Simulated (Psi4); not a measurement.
# M06-L/def2-TZVP run of S2O (Disulfur monoxide)

What is the vertical ionisation energy of S2O (Disulfur monoxide) at M06-L/def2-TZVP? 

The results are computed with Psi4 1.11.

**The experiment to reproduce.**

NIST CCCBDB quotes, for the gas: dipole moment 1.47 D.

How close the calculation comes is told below.

### Step 1. The structure to begin with

The species is S2O (3 atoms), meant as a singlet with charge 0. As SMILES, `O=S=S`. Geometry: relaxed at PBE0-D4/def2-TZVP.

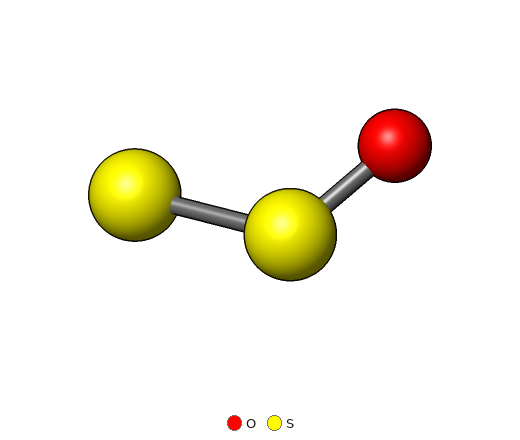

Viewed from a chosen angle; oxygen red, sulfur yellow.

### Step 2. The energy at M06-L/def2-TZVP

File os2.dat:

```
memory 1600 mb

molecule geom {
  0 1
  O      0.451630     1.204020     0.493170
  S      0.529120    -0.205510     0.148940
  S     -0.980740    -0.998510    -0.642110
  symmetry c1
}

set {
  basis def2-TZVP
  reference rks
  puream true
  e_convergence 1e-09
  d_convergence 1e-08
  scf_type pk
  dft_radial_points 99
  dft_spherical_points 590
}

result, w = energy("m06-l", return_wfn=True)
oeprop(w, "LOWDIN_CHARGES", "QUADRUPOLE", "MULLIKEN_CHARGES")
```

The run is started by

```
$ psi4 -i os2.dat -o os2.out -n 1
```

os2.out:

```text
[...]
  Running in c1 symmetry.
[...]
  Nuclear repulsion =  142.341724241183556
[...]
  Multiplicity = 1
[...]
  Nalpha       = 20
  Nbeta        = 20
[...]
    Number of basis functions: 105
[...]
   @RKS iter   1:  -871.45153520805070    1.26699e-01   7.15163e-03 ADIIS/DIIS
[...]
   @RKS iter  13:  -871.63005152023231   -1.56888e-11   9.09230e-09 DIIS
[...]
    Orbital Energies [Eh]
    ---------------------
    Doubly Occupied:
       1A    -88.670481     2A    -88.553239     3A    -19.011808
       4A     -8.018484     5A     -7.916251     6A     -5.928456
       7A     -5.927482     8A     -5.922569     9A     -5.825792
      10A     -5.825070    11A     -5.817724    12A     -1.062073
      13A     -0.782856    14A     -0.574203    15A     -0.431479
      16A     -0.426291    17A     -0.419912    18A     -0.297183
      19A     -0.278223    20A     -0.256913
[...]
  @RKS Final Energy:  -871.63005152023231
   => Energetics <=
    Nuclear Repulsion Energy =            142.3417242411835559
    One-Electron Energy =               -1486.1727587252785270
    Two-Electron Energy =                 532.2139418503912793
    DFT Exchange-Correlation Energy =     -60.0129588865285939
    Empirical Dispersion Energy =           0.0000000000000000
    VV10 Nonlocal Energy =                  0.0000000000000000
    Total Energy =                       -871.6300515202323140
[...]
 Multipole Moments:
 ------------------------------------------------------------------------------------
     Multipole            Electronic (a.u.)      Nuclear  (a.u.)        Total (a.u.)
 ------------------------------------------------------------------------------------
 L = 1.  Multiply by 2.5417464519 to convert [e a0] to [Debye]
 Dipole X            :          0.1492888           -0.0060304            0.1432584
 Dipole Y            :         -0.4875655           -0.0124971           -0.5000625
 Dipole Z            :         -0.0000000            0.0000000           -0.0000000
 Magnitude           :                                                    0.5201784
 L = 2.  Multiply by 1.3450342976 to convert [e a0^2] to [Debye ang]
 Quadrupole XX       :       -122.1866485          100.3247424          -21.8619061
 Quadrupole XY       :        -78.1091859           77.6962495           -0.4129365
[...]
  Mulliken Charges: (a.u.)
   Center  Symbol    Alpha    Beta     Spin     Total
       1     O     4.19721  4.19721  0.00000 -0.39441
       2     S     7.73343  7.73343  0.00000  0.53315
       3     S     8.06937  8.06937  0.00000 -0.13874
   Total alpha = 20.00000, Total beta = 20.00000, Total charge = -0.00000
  Lowdin Charges: (a.u.)
   Center  Symbol    Alpha    Beta     Spin     Total
       1     O     4.14446  4.14446  0.00000 -0.28891
       2     S     7.84060  7.84060  0.00000  0.31881
       3     S     8.01495  8.01495  0.00000 -0.02989
[...]
```

Wall time 13 s (1 thread of Intel Xeon 6975P-C (Granite Rapids), shared host); peak memory 0.65 GiB.

### Step 3. The doublet cation: energy and gradient at UM06-L/def2-TZVP

File os2.json:

```json
{
 "schema_name": "qcschema_input",
 "schema_version": 1,
 "molecule": {
  "schema_name": "qcschema_molecule",
  "schema_version": 2,
  "symbols": ["O", "S", "S"],
  "geometry": [0.85345701, 2.27526805, 0.93195623, 0.99989189, -0.38835762, 0.28145581, -1.85333, -1.88691043, -1.21341204],
  "molecular_charge": 1,
  "molecular_multiplicity": 2,
  "fix_symmetry": "c1"
 },
 "driver": "gradient",
 "model": {
  "method": "m06-l",
  "basis": "def2-TZVP"
 },
 "keywords": {
  "reference": "uks",
  "puream": true,
  "e_convergence": 1e-09,
  "d_convergence": 1e-08,
  "scf_type": "pk",
  "dft_radial_points": 99,
  "dft_spherical_points": 590,
  "maxiter": 100,
  "scf_properties": ["MAYER_INDICES", "LOWDIN_CHARGES", "MULLIKEN_CHARGES"]
 }
}
```

The run is started by

```
$ psi4 --qcschema os2.json -n 1 --memory 1600MB
```

stdout, shortened:

```text
[...]
  Running in c1 symmetry.
[...]
  Nuclear repulsion =  142.341724245657048
[...]
  Multiplicity = 2
[...]
  Nalpha       = 20
  Nbeta        = 19
[...]
    Number of basis functions: 105
[...]
   @UKS iter   1:  -871.06794988607589    5.10284e-01   6.82511e-03 ADIIS/DIIS
[...]
   @UKS iter  18:  -871.24853136458523   -3.06954e-12   3.67149e-09 DIIS
[...]
   @S^2 Observed:                7.653847263E-01
[...]
  @UKS Final Energy:  -871.24853136458523
   => Energetics <=
    Nuclear Repulsion Energy =            142.3417242456570477
    One-Electron Energy =               -1474.5943511160205617
    Two-Electron Energy =                 520.6915759115486253
    DFT Exchange-Correlation Energy =     -59.6874804057703869
    Empirical Dispersion Energy =           0.0000000000000000
    VV10 Nonlocal Energy =                  0.0000000000000000
    Total Energy =                       -871.2485313645852330
[...]
 Multipole Moments:
 ------------------------------------------------------------------------------------
     Multipole            Electronic (a.u.)      Nuclear  (a.u.)        Total (a.u.)
 ------------------------------------------------------------------------------------
 L = 1.  Multiply by 2.5417464519 to convert [e a0] to [Debye]
 Dipole X            :         -0.3255650           -0.0060304           -0.3315954
 Dipole Y            :         -0.8300370           -0.0124971           -0.8425341
 Dipole Z            :         -0.0000000            0.0000000           -0.0000000
 Magnitude           :                                                    0.9054387
[...]
  Mulliken Charges: (a.u.)
   Center  Symbol    Alpha    Beta     Spin     Total
       1     O     4.11553  4.08013  0.03540 -0.19566
       2     S     7.66008  7.59479  0.06529  0.74513
       3     S     8.22438  7.32508  0.89930  0.45054
[...]
  -Total Gradient:
     Atom            X                  Y                   Z
    ------   -----------------  -----------------  -----------------
       1       -0.007755271538     0.016748060592    -0.000000000000
       2       -0.015423830259    -0.035069924634    -0.000000000000
       3        0.023201286599     0.018369405658    -0.000000000000
[...]
```

The result, in JSON:

```text
{
 "driver": "gradient",
 "model": {
  "method": "m06-l",
  "basis": "def2-TZVP"
 },
 "success": true,
 "return_result": [-0.007755271538083979, 0.01674806059234113, -7.910293609160489e-14, -0.015423830258568028, -0.03506992463432557, -1.4478321834247562e-13, 0.02320128659932824, 0.018369405658313853, -3.4021701052503675e-13],
 "properties": {
  "calcinfo_nbasis": 105,
  "calcinfo_nmo": 105,
  "calcinfo_nalpha": 20,
  "calcinfo_nbeta": 19,
  "calcinfo_natom": 3,
  "nuclear_repulsion_energy": 142.34172424565705,
  "return_energy": -871.2485313645852,
  "return_gradient": [-0.007755271538083979, 0.01674806059234113, -7.910293609160489e-14, -0.015423830258568028, -0.03506992463432557, -1.4478321834247562e-13, 0.02320128659932824, 0.018369405658313853, -3.4021701052503675e-13],
  "scf_one_electron_energy": -1474.5943511160206,
  "scf_two_electron_energy": 520.6915759115486,
  "scf_xc_energy": -59.68748040577039,
  "scf_dipole_moment": [-0.33159538132690725, -0.8425341078945405, -6.402244570743277e-15],
  "scf_total_energy": -871.2485313645852,
  "scf_total_gradient": [-0.007755271538083979, 0.01674806059234113, -7.910293609160489e-14, -0.015423830258568028, -0.03506992463432557, -1.4478321834247562e-13, 0.02320128659932824, 0.018369405658313853, -3.4021701052503675e-13],
  "scf_iterations": 18
 }
}
```

Wall time 35 s (1 thread of Intel Xeon 6975P-C (Granite Rapids), shared host); peak memory 0.65 GiB.

### Step 4. Outcome

Level: M06-L/def2-TZVP.

| quantity | value |
| --- | --- |
| singlet S2O: total energy | -871.63005 Eh |
| singlet S2O: dipole moment | 1.32 D |
| singlet S2O: HOMO energy | -6.99 eV |
| singlet S2O: LUMO energy | -4.60 eV |
| singlet S2O: HOMO–LUMO gap | 2.40 eV |
| doublet cation: total energy | -871.24853 Eh |
| doublet cation: HOMO energy (highest over α and β) | -14.64 eV |
| doublet cation: LUMO energy (lowest over α and β) | -13.68 eV |
| doublet cation: ⟨S²⟩ | 0.765 |
| doublet cation: largest force on an atom | 1.970 eV/Å |
| vertical ionisation energy (to the doublet cation) | 10.382 eV |

What this shows: Removing an electron at fixed nuclei costs 10.38 eV (239 kcal/mol). −ε(HOMO) before ionisation, 6.99 eV, is 3.39 eV below this ionisation energy. Mulliken charges (singlet S2O) run from -0.39 on O1 to +0.53 on S2. At M06-L/def2-TZVP: Experiment gives 1.47 D for the dipole moment (NIST CCCBDB), so the computed value is 0.15 D (10 %) too low. Mulliken charges (doublet cation) run from -0.20 on O1 to +0.75 on S2.
